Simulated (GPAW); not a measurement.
# X-ray absorption near the O K edge of SrNbO₃: what the core hole does

SrNbO₃ in the cubic space group Pm3̄m, a = 4.070 Å. Nearest to the absorbing atom are two Nb at 2.03 Å. GPAW gave the spectrum, with LDA and dipole transitions into the empty bands. The lines are broadened by a Gaussian of 0.9 eV full width that widens to 3.5 eV at 25 eV.

Both curves are for the same site and scaled to the same mean over the first 20 eV, so a change of the whole doesn't show. Each counts energy from its own Fermi level.

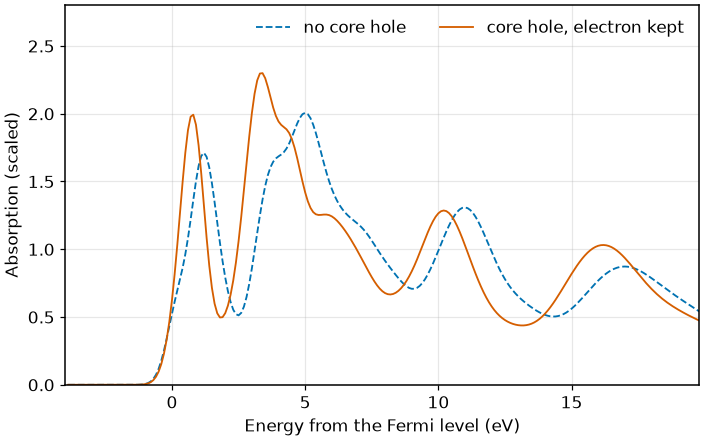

Point by point the curves differ by up to 50 % of the greatest height. A strong maximum moves from 1.2 to 0.8 eV. The cell is small for a core hole: its images are 7.0 Å away. The cell comes from a calculation, not from diffraction.

Wall times of the underlying runs (GPAW, LDA, SrNbO3, cutoff 500 eV), all on 4 MPI ranks of Arm Neoverse V1, shared host:

| run | atoms | k-mesh | spectrum's k-mesh | empty bands | core hole | wall time |
| --- | --- | --- | --- | --- | --- | --- |
| SCF | 5 | 6×6×6 | – | – | – | 14 s |
| core-level spectrum | 5 | 8×8×8 | 8×8×8 | 48 | – | 58 s |
| core-level spectrum | 20 | 4×4×4 | 6×6×6 | 183 | XCH | 12 min |
